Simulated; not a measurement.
System: HfZn₂.

```yaml
crystal:
  lattice:
    - [7.32000, 0.00000, 0.00000]
    - [0.00000, 7.32000, 0.00000]
    - [0.00000, 0.00000, 7.32000]
  atoms:
    - { symbol: Hf, position: [0.00000, 0.00000, 0.00000] }
    - { symbol: Hf, position: [0.50000, 0.50000, 0.00000] }
    - { symbol: Hf, position: [0.50000, 0.00000, 0.50000] }
    - { symbol: Hf, position: [0.00000, 0.50000, 0.50000] }
    - { symbol: Hf, position: [0.25000, 0.25000, 0.25000] }
    - { symbol: Hf, position: [0.75000, 0.75000, 0.25000] }
    - { symbol: Hf, position: [0.75000, 0.25000, 0.75000] }
    - { symbol: Hf, position: [0.25000, 0.75000, 0.75000] }
    - { symbol: Zn, position: [0.62500, 0.12500, 0.12500] }
    - { symbol: Zn, position: [0.12500, 0.62500, 0.12500] }
    - { symbol: Zn, position: [0.12500, 0.12500, 0.62500] }
    - { symbol: Zn, position: [0.62500, 0.62500, 0.62500] }
    - { symbol: Zn, position: [0.62500, 0.37500, 0.37500] }
    - { symbol: Zn, position: [0.12500, 0.87500, 0.37500] }
    - { symbol: Zn, position: [0.12500, 0.37500, 0.87500] }
    - { symbol: Zn, position: [0.62500, 0.87500, 0.87500] }
    - { symbol: Zn, position: [0.87500, 0.37500, 0.12500] }
    - { symbol: Zn, position: [0.37500, 0.87500, 0.12500] }
    - { symbol: Zn, position: [0.37500, 0.37500, 0.62500] }
    - { symbol: Zn, position: [0.87500, 0.87500, 0.62500] }
    - { symbol: Zn, position: [0.87500, 0.12500, 0.37500] }
    - { symbol: Zn, position: [0.37500, 0.62500, 0.37500] }
    - { symbol: Zn, position: [0.37500, 0.12500, 0.87500] }
    - { symbol: Zn, position: [0.87500, 0.62500, 0.87500] }
```

Space group Fd-3m; computed pressure about −4 GPa in this cell.

Level of theory: DFT PBEsol, scalar-relativistic, plane waves, PAW.

Predict the valence pseudo-density and electron localisation function between the atoms.

Zn–Zn (2.59 Å): ρ at the midpoint is about 0.26 e/Å³; the ELF is about 0.30 at the midpoint: no localised pair shows between them.
Hf–Zn (3.03 Å): the density is about 0.19 e/Å³ at the midpoint; the ELF is about 0.25 at the midpoint; no localised pair shows between them.
Hf–Hf (3.17 Å): ρ is about 0.2 e/Å³ halfway; the ELF is about 0.30 at the midpoint.

Does the calculation make it a metal, or give it a gap?

It is gapless in this calculation (a metal or semimetal).

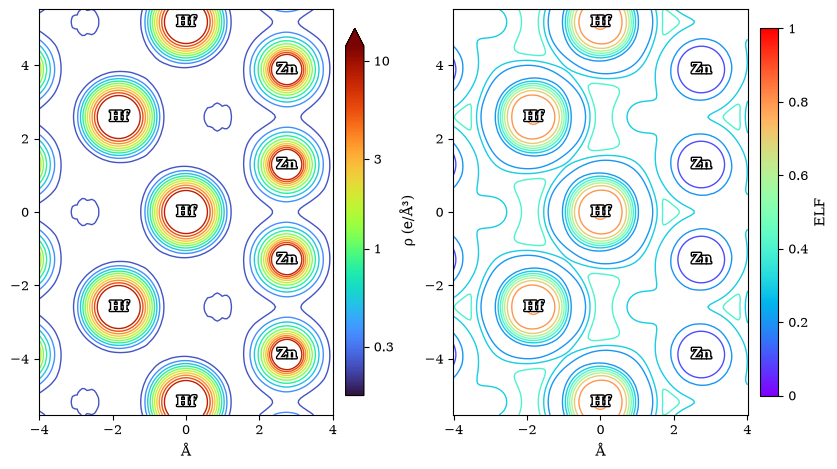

Computed valence pseudo-density and electron localisation function on the (110) plane of the conventional cell, in this order. 

Core electrons are frozen (PAW), and the valence fields are smoothed inside the atomic spheres.

The PBEsol single point behind this (6 atoms in its input) needed 17 s of wall time on one thread of Arm Neoverse V1, with a peak memory of 0.44 GiB. Command: `dft run input.yaml --threads 1 --pin off --max-ram 2560MiB --backend cpu --events-out ev --progress --plain --runs-dir out`. The host was shared with other jobs. The program was a development build.
